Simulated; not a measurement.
# CH5NOSi: a spread of methods and bases

Aim: run CH5NOSi under a spread of inputs, and see what each costs and gives.

Method: the settings change from run to run; program: unnamed code, Gaussian basis.

## (1) The relaxed structure

An earlier PBE0-D4 in a triple-zeta def2 set relaxation fixed the geometry.

SMILES `NC(=O)[SiH3]`, 9 atoms, charge 0, spin multiplicity 1.

Atoms are counted from 1 here; the program's logs count them from 0.

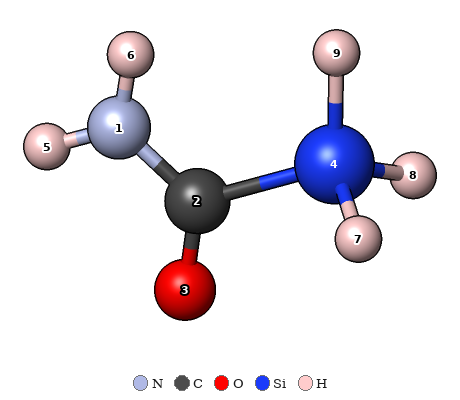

The structure; nitrogen light blue, carbon dark grey, oxygen red, silicon blue, hydrogen pink; atoms are numbered from 1 in the order of the file.

## (2) wB97X/STO-3G

This run has atoms shaken by 0.15 Å.

in.yaml

```yaml
crystal:
  periodic: [false, false, false]
  atoms:
    - {symbol: N, position_ang: [0.673223, 1.359430, -0.732026]}
    - {symbol: C, position_ang: [0.547583, -0.090826, -0.715089]}
    - {symbol: O, position_ang: [1.479577, -0.551940, -0.986613]}
    - {symbol: Si, position_ang: [-0.811653, -1.017194, 0.476715]}
    - {symbol: H, position_ang: [1.304929, 1.835882, -1.533682]}
    - {symbol: H, position_ang: [-0.090583, 1.982334, 0.225949]}
    - {symbol: H, position_ang: [-1.405335, -1.617967, -0.253455]}
    - {symbol: H, position_ang: [0.222096, -1.662227, 1.323504]}
    - {symbol: H, position_ang: [-1.241244, -0.291850, 1.347715]}
basis:
  gaussian: {orbitals: STO-3G}
hamiltonian: {xc: {name: wB97X}}
```

Command:

```console
dft run in.yaml --threads 2 --pin off --events-out ev --progress --plain --max-ram 4352MiB
```

What it wrote:

```text
Functional definition: wB97X
  name "wB97X"
  cite "Chai & Head-Gordon, J. Chem. Phys. 128, 084106 (2008) doi:10.1063/1.2834918"
  cite "Becke, J. Chem. Phys. 107, 8554 (1997) doi:10.1063/1.475007"
  parameter omega = 0.3/bohr
  parameter cx = 0.157706
  parameter cx1 = 0.726479
  parameter cx2 = 1.04760
  parameter cx3 = -5.70635
  parameter cx4 = 13.2794
  parameter css1 = -4.33879
  parameter css2 = 18.2308
  parameter css3 = -31.7430
  parameter css4 = 17.2901
  parameter cos1 = 2.37031
  parameter cos2 = -11.3995
  parameter cos3 = 6.58405
  parameter cos4 = -3.78132
  # The coefficients of nought are those of the uniform gas.
  exchange = spin_sum(e_x_unif_sr(omega)*poly(b97_u_x, 1 - cx, cx1, cx2, cx3, cx4)) + cx*exact_x_sr(omega)
      + exact_x_lr(omega)
  correlation = spin_sum(e_c_pw_same_spin*poly(b97_u_same, 1, css1, css2, css3, css4))
      + integral(e_c_pw_opposite_spin*poly(b97_u_opposite, 1, cos1, cos2, cos3, cos4))
379 factors; integrals over basis functions are off by at most 3.5e-5 eV
154 factors; integrals over basis functions are off by at most 2.4e-6 eV
mean field evaluation 1: about -12367.7744 eV, gradient 3.0e1 eV
mean field evaluation 2: about -12368.7366 eV, gradient 2.9e1 eV
mean field evaluation 4: about -12370.7150 eV, gradient 1.5e0 eV
mean field evaluation 8: about -12370.6665 eV, gradient 1.2e-2 eV
mean field -12370.66647990 eV, -454.6136079974 hartree, gradient 6.3e-5 eV, S^2 0.000000; 0 other end points of the search recorded, 0 dependent functions left out
reference -12370.66646178 eV, -454.6136073314 hartree; 20, 20 occupied and 9, 9 virtual orbitals, 379 factors
Total energy: -12370.66646178 eV, -454.6136073314 hartree
```

It took 1.5 s on 2 threads of Arm Neoverse V1, shared host.

## (3) B3LYP5/6-31G*

Options: unrestricted orbitals, the search for lower states set to light.

in.yaml

```yaml
crystal:
  periodic: [false, false, false]
  atoms:
    - {symbol: N, position_ang: [0.483971, 1.354198, -0.601831]}
    - {symbol: C, position_ang: [0.585206, 0.006759, -0.516023]}
    - {symbol: O, position_ang: [1.396400, -0.635363, -1.154985]}
    - {symbol: Si, position_ang: [-0.603148, -0.935918, 0.665837]}
    - {symbol: H, position_ang: [1.104547, 1.853844, -1.220421]}
    - {symbol: H, position_ang: [-0.191665, 1.868123, -0.066665]}
    - {symbol: H, position_ang: [-1.384475, -1.892342, -0.152638]}
    - {symbol: H, position_ang: [0.228835, -1.657705, 1.656762]}
    - {symbol: H, position_ang: [-1.531073, -0.007896, 1.372763]}
basis:
  gaussian: {orbitals: "6-31G*"}
magnetization: {spin_polarized: true, initial_magnetization: 0}
hamiltonian: {xc: {name: B3LYP5}}
scf: {lower_state_search: light}
output: {forces: true}
```

The command is unchanged.

What it wrote:

```text
Functional definition: B3LYP5
  name "B3LYP5"
  cite "Stephens, Devlin, Chabalowski & Frisch, J. Phys. Chem. 98, 11623 (1994) doi:10.1021/j100096a001"
  cite "Becke, Phys. Rev. A 38, 3098 (1988) doi:10.1103/PhysRevA.38.3098"
  cite "Lee, Yang & Parr, Phys. Rev. B 37, 785 (1988) doi:10.1103/PhysRevB.37.785"
  cite "Vosko, Wilk & Nusair, Can. J. Phys. 58, 1200 (1980) doi:10.1139/p80-159"
  parameter a0 = 0.2
  parameter ax = 0.72
  parameter ac = 0.81
  exchange = (1 - a0 - ax)*slater_x + ax*b88_x + a0*exact_x
  correlation = (1 - ac)*vwn5_c + ac*lyp_c
733 factors; integrals over basis functions are off by at most 1.4e-3 eV
mean field evaluation 1: about -12523.0447 eV, gradient 3.9e1 eV
mean field evaluation 2: about -12510.0610 eV, gradient 6.9e1 eV
mean field evaluation 4: about -12528.6686 eV, gradient 4.3e0 eV
mean field evaluation 8: about -12528.9390 eV, gradient 3.4e-1 eV
mean field evaluation 16: about -12528.9397 eV, gradient 1.5e-5 eV
mean field -12528.93966520 eV, -460.4300402756 hartree, gradient 1.5e-5 eV, S^2 0.000000; 0 other end points of the search recorded, 0 dependent functions left out
the calculation of the forces begins
reference -12528.93987373 eV, -460.4300479392 hartree; 20, 20 occupied and 54, 54 virtual orbitals, 733 factors
Total energy: -12528.93987373 eV, -460.4300479392 hartree
Atom 0 at     0.483971     1.354198    -0.601831 Å, force    -0.069500     0.316389     0.020360 eV/Å
Atom 1 at     0.585206     0.006759    -0.516023 Å, force    -0.427722    -0.082871     0.392481 eV/Å
Atom 2 at     1.396400    -0.635363    -1.154985 Å, force     0.629643    -0.501178    -0.496095 eV/Å
Atom 3 at    -0.603148    -0.935918     0.665837 Å, force    -0.045681    -0.004513     0.041420 eV/Å
Atom 4 at     1.104547     1.853844    -1.220421 Å, force     0.140998     0.138515    -0.143413 eV/Å
Atom 5 at    -0.191665     1.868123    -0.066665 Å, force    -0.151484     0.204420     0.108112 eV/Å
Atom 6 at    -1.384475    -1.892342    -0.152638 Å, force    -0.020961    -0.033180     0.005810 eV/Å
Atom 7 at     0.228835    -1.657705     1.656762 Å, force    -0.004124    -0.030568     0.024780 eV/Å
Atom 8 at    -1.531073    -0.007896     1.372763 Å, force    -0.051169    -0.007013     0.046545 eV/Å
Dipole moment:    -0.340234     0.596818     0.225203 e Å
```

Run time: 2.4 s. Hardware: 2 threads of Arm Neoverse V1, shared host.

Largest force 0.945 eV/Å, dipole 3.47 D, ⟨S²⟩ 0.000.

## (4) B2GP-PLYP/6-31++G**

Set apart from the defaults: atoms shaken by 0.08 Å.

in.yaml

```yaml
crystal:
  periodic: [false, false, false]
  atoms:
    - {symbol: N, position_ang: [0.529730, 1.404593, -0.516608]}
    - {symbol: C, position_ang: [0.700429, 0.089308, -0.394270]}
    - {symbol: O, position_ang: [1.344418, -0.789176, -1.197167]}
    - {symbol: Si, position_ang: [-0.714905, -1.010695, 0.632681]}
    - {symbol: H, position_ang: [0.929982, 1.915742, -1.185487]}
    - {symbol: H, position_ang: [-0.168270, 1.953574, 0.144506]}
    - {symbol: H, position_ang: [-1.421076, -1.944350, -0.238447]}
    - {symbol: H, position_ang: [0.237614, -1.622885, 1.474959]}
    - {symbol: H, position_ang: [-1.648284, -0.197968, 1.496143]}
basis:
  gaussian: {orbitals: "6-31++G**"}
hamiltonian: {xc: {name: B2GP-PLYP}}
```

The command is unchanged.

What it wrote:

```text
Functional definition: B2GP-PLYP
  name "B2GP-PLYP"
  cite "Karton, Tarnopolsky, Lamère, Schatz & Martin, J. Phys. Chem. A 112, 12868 (2008) doi:10.1021/jp801805p"
  cite "Becke, Phys. Rev. A 38, 3098 (1988) doi:10.1103/PhysRevA.38.3098"
  cite "Lee, Yang & Parr, Phys. Rev. B 37, 785 (1988) doi:10.1103/PhysRevB.37.785"
  parameter a = 0.65
  parameter c = 0.36
  exchange = (1 - a)*b88_x + a*exact_x
  correlation = (1 - c)*lyp_c + c*(mp2_os + mp2_ss)
985 factors; integrals over basis functions are off by at most 1.0e-3 eV
mean field evaluation 1: about -12509.4099 eV, gradient 4.9e1 eV
mean field evaluation 2: about -12509.4640 eV, gradient 4.9e1 eV
mean field evaluation 4: about -12514.0262 eV, gradient 1.2e1 eV
mean field evaluation 8: about -12514.3009 eV, gradient 4.3e-1 eV
mean field evaluation 16: about -12514.3020 eV, gradient 4.0e-4 eV
mean field -12514.30199736 eV, -459.8921159043 hartree, gradient 2.5e-6 eV, S^2 0.000000; 0 other end points of the search recorded, 0 dependent functions left out
8 core orbitals not correlated: weight in the atoms' cores, before any rotation towards them, 1.000 or more for the frozen orbitals, at most 0.000 for the correlated occupied ones
reference -12514.30215843 eV, -459.8921218236 hartree; 12, 12 occupied and 90, 90 virtual orbitals, 985 factors
second order -19.26397720 eV of doubles, -0.00000000 eV of singles
Total energy: -12521.23719022 eV, -460.1469795413 hartree
```

Wall time 3.4 s (2 threads of Arm Neoverse V1, shared host).

## (5) wB97M-V/aug-pcseg-2

in.yaml

```yaml
crystal:
  periodic: [false, false, false]
  atoms:
    - {symbol: N, position_ang: [0.483971, 1.354198, -0.601831]}
    - {symbol: C, position_ang: [0.585206, 0.006759, -0.516023]}
    - {symbol: O, position_ang: [1.396400, -0.635363, -1.154985]}
    - {symbol: Si, position_ang: [-0.603148, -0.935918, 0.665837]}
    - {symbol: H, position_ang: [1.104547, 1.853844, -1.220421]}
    - {symbol: H, position_ang: [-0.191665, 1.868123, -0.066665]}
    - {symbol: H, position_ang: [-1.384475, -1.892342, -0.152638]}
    - {symbol: H, position_ang: [0.228835, -1.657705, 1.656762]}
    - {symbol: H, position_ang: [-1.531073, -0.007896, 1.372763]}
basis:
  gaussian: {orbitals: aug-pcseg-2}
hamiltonian: {xc: {name: wB97M-V}}
output: {forces: true}
```

The command is unchanged.

What it wrote:

```text
Functional definition: wB97M-V
  name "wB97M-V"
  cite "Mardirossian & Head-Gordon, J. Chem. Phys. 144, 214110 (2016) doi:10.1063/1.4952647"
  cite "Becke, J. Chem. Phys. 107, 8554 (1997) doi:10.1063/1.475007"
  cite "Vydrov & Van Voorhis, J. Chem. Phys. 133, 244103 (2010) doi:10.1063/1.3521275"
  # Of w^i u^j: cxij and so on, Table III.
  parameter omega = 0.3/bohr
  parameter cx = 0.15
  parameter cx01 = 1.007
  parameter cx10 = 0.259
  parameter css00 = 0.443
  parameter css04 = -1.437
  parameter css10 = -4.535
  parameter css20 = -3.390
  parameter css43 = 4.278
  parameter cos00 = 1.000
  parameter cos10 = 1.358
  parameter cos20 = 2.924
  parameter cos21 = -8.812
  parameter cos60 = -1.390
  parameter cos61 = 9.142
  parameter b = 6.0
  parameter c = 0.01
  gx(w, u) = 1 - cx + cx01*u + cx10*w
  gss(w, u) = css00 + css04*u^4 + css10*w + css20*w^2 + css43*w^4*u^3
  gos(w, u) = cos00 + cos10*w + (cos20 + cos21*u)*w^2 + (cos60 + cos61*u)*w^6
  exchange = spin_sum(e_x_unif_sr(omega)*gx(b97_w, b97_u_x)) + cx*exact_x_sr(omega) + exact_x_lr(omega)
  correlation = spin_sum(e_c_pw_mod_same_spin*gss(b97_w, b97_u_same))
      + integral(e_c_pw_mod_opposite_spin*gos(b97_w_opposite, b97_u_opposite)) + vv10(b, c)
1229 factors; their error is unknown
568 factors; integrals over basis functions are off by at most 2.6e-5 eV
mean field evaluation 1: about -12527.6029 eV, gradient 5.4e1 eV
mean field evaluation 2: about -12526.8374 eV, gradient 6.0e1 eV
mean field evaluation 4: about -12532.9070 eV, gradient 3.2e0 eV
mean field evaluation 8: about -12532.9333 eV, gradient 6.5e-2 eV
mean field evaluation 16: about -12532.9443 eV, gradient 3.1e-4 eV
mean field -12532.94432281 eV, -460.5772087284 hartree, gradient 7.5e-5 eV, S^2 0.000000; 0 other end points of the search recorded, 0 dependent functions left out
the calculation of the forces begins
reference -12532.94440523 eV, -460.5772117574 hartree; 20, 20 occupied and 283, 283 virtual orbitals, 1229 factors
Total energy: -12532.94440523 eV, -460.5772117574 hartree
Atom 0 at     0.483971     1.354198    -0.601831 Å, force     0.022022     0.299169    -0.058970 eV/Å
Atom 1 at     0.585206     0.006759    -0.516023 Å, force    -0.195403    -0.156278     0.195004 eV/Å
Atom 2 at     1.396400    -0.635363    -1.154985 Å, force     0.112299    -0.059008    -0.092781 eV/Å
Atom 3 at    -0.603148    -0.935918     0.665837 Å, force    -0.062666    -0.141858     0.074414 eV/Å
Atom 4 at     1.104547     1.853844    -1.220421 Å, force    -0.041951    -0.035308     0.042390 eV/Å
Atom 5 at    -0.191665     1.868123    -0.066665 Å, force     0.043307    -0.038381    -0.033814 eV/Å
Atom 6 at    -1.384475    -1.892342    -0.152638 Å, force     0.093010     0.116334     0.091720 eV/Å
Atom 7 at     0.228835    -1.657705     1.656762 Å, force    -0.093801     0.089281    -0.117740 eV/Å
Atom 8 at    -1.531073    -0.007896     1.372763 Å, force     0.123184    -0.073951    -0.100224 eV/Å
Dipole moment:    -0.389904     0.580803     0.271554 e Å
```

It took 29 s on 2 threads of Arm Neoverse V1, shared host; peak memory 1.3 GiB.

Largest force 0.317 eV/Å, dipole 3.60 D.

## (6) wB97X-V/6-31++G**

Set apart from the defaults: charge -1, multiplicity 2, a grid of angular degree 47.

in.yaml, as its differences from that of step 5:

```diff
@@ -13,4 +13,5 @@
 basis:
-  gaussian: {orbitals: aug-pcseg-2}
-hamiltonian: {xc: {name: wB97M-V}}
-output: {forces: true}
+  gaussian: {orbitals: "6-31++G**", final_grid: {core_spheres: 20, valence_spheres: 16, degree: 47}}
+total_charge: -1
+magnetization: {spin_polarized: true, initial_magnetization: 1}
+hamiltonian: {xc: {name: wB97X-V}}
```

The command is unchanged.

What it wrote:

```text
Functional definition: wB97X-V
  name "wB97X-V"
  cite "Mardirossian & Head-Gordon, Phys. Chem. Chem. Phys. 16, 9904 (2014) doi:10.1039/C3CP54374A"
  cite "Becke, J. Chem. Phys. 107, 8554 (1997) doi:10.1063/1.475007"
  cite "Vydrov & Van Voorhis, J. Chem. Phys. 133, 244103 (2010) doi:10.1063/1.3521275"
  parameter omega = 0.3/bohr
  parameter cx = 0.167
  parameter cx1 = 0.603
  parameter cx2 = 1.194
  parameter css0 = 0.556
  parameter css1 = -0.257
  parameter cos0 = 1.219
  parameter cos1 = -1.850
  parameter b = 6.0
  parameter c = 0.01
  exchange = spin_sum(e_x_unif_sr(omega)*poly(b97_u_x, 1 - cx, cx1, cx2)) + cx*exact_x_sr(omega) + exact_x_lr(omega)
  correlation = spin_sum(e_c_pw_same_spin*poly(b97_u_same, css0, css1))
      + integral(e_c_pw_opposite_spin*poly(b97_u_opposite, cos0, cos1)) + vv10(b, c)
1091 factors; their error is unknown
277 factors; integrals over basis functions are off by at most 1.6e-5 eV
mean field evaluation 1: about -12526.9053 eV, gradient 2.2e1 eV
mean field evaluation 2: about -12527.5808 eV, gradient 2.3e1 eV
mean field evaluation 4: about -12529.4061 eV, gradient 2.3e0 eV
mean field evaluation 8: about -12529.4779 eV, gradient 1.7e-1 eV
mean field evaluation 16: about -12529.4961 eV, gradient 3.8e-3 eV
mean field evaluation 32: about -12529.4308 eV, gradient 1.2e0 eV
mean field -12529.49612247 eV, -460.4504897034 hartree, gradient 2.7e-5 eV, S^2 0.750274; 6 other end points of the search recorded, 0 dependent functions left out
reference -12529.49612517 eV, -460.4504898024 hartree; 21, 20 occupied and 89, 90 virtual orbitals, 1091 factors
Total energy: -12529.49612517 eV, -460.4504898024 hartree
```

Run time: 16 s. Hardware: 2 threads of Arm Neoverse V1, shared host.

⟨S²⟩ 0.750.

## (7) PBE-QIDH/def2-TZVPP

Options: unrestricted orbitals, atoms shaken by 0.03 Å.

in.yaml

```yaml
crystal:
  periodic: [false, false, false]
  atoms:
    - {symbol: N, position_ang: [0.515604, 1.425152, -0.645181]}
    - {symbol: C, position_ang: [0.528923, -0.000012, -0.488938]}
    - {symbol: O, position_ang: [1.412598, -0.640498, -1.176513]}
    - {symbol: Si, position_ang: [-0.591828, -0.946886, 0.693494]}
    - {symbol: H, position_ang: [1.107115, 1.814273, -1.221998]}
    - {symbol: H, position_ang: [-0.207932, 1.882149, -0.087071]}
    - {symbol: H, position_ang: [-1.383756, -1.871050, -0.220300]}
    - {symbol: H, position_ang: [0.218587, -1.665837, 1.668208]}
    - {symbol: H, position_ang: [-1.532381, -0.015390, 1.359785]}
basis:
  gaussian: {orbitals: def2-TZVPP}
magnetization: {spin_polarized: true, initial_magnetization: 0}
hamiltonian: {xc: {name: PBE-QIDH}}
output: {forces: true}
```

Same command.

What it wrote:

```text
Functional definition: PBE-QIDH
  name "PBE-QIDH"
  cite "Brémond, Sancho-García, Pérez-Jiménez & Adamo, J. Chem. Phys. 141, 031101 (2014) doi:10.1063/1.4890314"
  cite "Perdew, Burke & Ernzerhof, Phys. Rev. Lett. 77, 3865 (1996) doi:10.1103/PhysRevLett.77.3865"
  parameter a = 3^(-1/3)
  parameter c = 1/3
  exchange = (1 - a)*pbe_x + a*exact_x
  correlation = (1 - c)*pbe_c + c*(mp2_os + mp2_ss)
1219 factors; integrals over basis functions are off by at most 6.5e-4 eV
mean field evaluation 1: about -12511.1161 eV, gradient 3.3e1 eV
mean field evaluation 2: about -12511.1162 eV, gradient 3.3e1 eV
mean field evaluation 4: about -12515.2912 eV, gradient 5.9e0 eV
mean field evaluation 8: about -12515.4352 eV, gradient 4.0e-1 eV
mean field evaluation 16: about -12515.4366 eV, gradient 1.5e-4 eV
mean field -12515.43663914 eV, -459.9338132206 hartree, gradient 8.0e-6 eV, S^2 0.000000; 2 other end points of the search recorded, 0 dependent functions left out
8 core orbitals not correlated: weight in the atoms' cores, before any rotation towards them, 1.000 or more for the frozen orbitals, at most 0.000 for the correlated occupied ones
reference -12515.43665124 eV, -459.9338136653 hartree; 12, 12 occupied and 185, 185 virtual orbitals, 1219 factors
second order -22.65072163 eV of doubles, -0.00000000 eV of singles
the calculation of the forces begins
Total energy: -12522.98689178 eV, -460.2112798875 hartree
Atom 0 at     0.515604     1.425152    -0.645181 Å, force    -5.320826    -5.779568     5.372499 eV/Å
Atom 1 at     0.528923    -0.000012    -0.488938 Å, force     4.515932     1.261968    -3.597623 eV/Å
Atom 2 at     1.412598    -0.640498    -1.176513 Å, force    -3.440750     1.766666     2.671935 eV/Å
Atom 3 at    -0.591828    -0.946886     0.693494 Å, force    -0.929984    -0.316941    -0.864870 eV/Å
Atom 4 at     1.107115     1.814273    -1.221998 Å, force     3.494808     2.584601    -3.497909 eV/Å
Atom 5 at    -0.207932     1.882149    -0.087071 Å, force     1.009895     0.226574    -0.902271 eV/Å
Atom 6 at    -1.383756    -1.871050    -0.220300 Å, force     0.437227     0.405773     0.636140 eV/Å
Atom 7 at     0.218587    -1.665837     1.668208 Å, force     0.161684    -0.112986     0.132281 eV/Å
Atom 8 at    -1.532381    -0.015390     1.359785 Å, force     0.072013    -0.036087     0.049818 eV/Å
Dipole moment:    -0.433686     0.487093     0.368446 e Å
```

Wall time 30 s (2 threads of Arm Neoverse V1, shared host); peak memory 0.99 GiB.

Largest force 9.517 eV/Å, dipole 3.60 D, ⟨S²⟩ 0.000.

## (8) B2GP-PLYP/STO-3G

Set apart from the defaults: unrestricted orbitals, the search for lower states set to off.

in.yaml

```yaml
crystal:
  periodic: [false, false, false]
  atoms:
    - {symbol: N, position_ang: [0.483971, 1.354198, -0.601831]}
    - {symbol: C, position_ang: [0.585206, 0.006759, -0.516023]}
    - {symbol: O, position_ang: [1.396400, -0.635363, -1.154985]}
    - {symbol: Si, position_ang: [-0.603148, -0.935918, 0.665837]}
    - {symbol: H, position_ang: [1.104547, 1.853844, -1.220421]}
    - {symbol: H, position_ang: [-0.191665, 1.868123, -0.066665]}
    - {symbol: H, position_ang: [-1.384475, -1.892342, -0.152638]}
    - {symbol: H, position_ang: [0.228835, -1.657705, 1.656762]}
    - {symbol: H, position_ang: [-1.531073, -0.007896, 1.372763]}
basis:
  gaussian: {orbitals: STO-3G}
magnetization: {spin_polarized: true, initial_magnetization: 0}
hamiltonian: {xc: {name: B2GP-PLYP}}
scf: {lower_state_search: off}
```

The command is unchanged.

What it wrote:

```text
Functional definition: B2GP-PLYP
  name "B2GP-PLYP"
  cite "Karton, Tarnopolsky, Lamère, Schatz & Martin, J. Phys. Chem. A 112, 12868 (2008) doi:10.1021/jp801805p"
  cite "Becke, Phys. Rev. A 38, 3098 (1988) doi:10.1103/PhysRevA.38.3098"
  cite "Lee, Yang & Parr, Phys. Rev. B 37, 785 (1988) doi:10.1103/PhysRevB.37.785"
  parameter a = 0.65
  parameter c = 0.36
  exchange = (1 - a)*b88_x + a*exact_x
  correlation = (1 - c)*lyp_c + c*(mp2_os + mp2_ss)
these checks for a lower state are left out or cut short: stability, starts, cluster_reference, orbital_swaps, neighbouring_geometries, increment
376 factors; integrals over basis functions are off by at most 3.1e-5 eV
mean field evaluation 1: about -12359.7493 eV, gradient 2.3e1 eV
mean field evaluation 2: about -12359.8103 eV, gradient 2.3e1 eV
mean field evaluation 4: about -12363.5094 eV, gradient 1.7e0 eV
mean field evaluation 8: about -12363.5398 eV, gradient 6.9e-2 eV
mean field evaluation 16: about -12363.5399 eV, gradient 5.6e-6 eV
mean field -12363.53988161 eV, -454.3517103409 hartree, gradient 5.6e-6 eV, S^2 0.000000; 0 other end points of the search recorded, 0 dependent functions left out
8 core orbitals not correlated: weight in the atoms' cores, before any rotation towards them, 1.000 or more for the frozen orbitals, at most 0.000 for the correlated occupied ones
reference -12363.53996322 eV, -454.3517133398 hartree; 12, 12 occupied and 9, 9 virtual orbitals, 376 factors
second order -6.65888493 eV of doubles, -0.00000000 eV of singles
Total energy: -12365.93716179 eV, -454.4398087626 hartree
Checks for a lower state left out: stability, starts, cluster_reference, orbital_swaps, neighbouring_geometries, increment
```

It took 0.65 s on 2 threads of Arm Neoverse V1, shared host.

⟨S²⟩ 0.000.

[end of part 1 of 2]
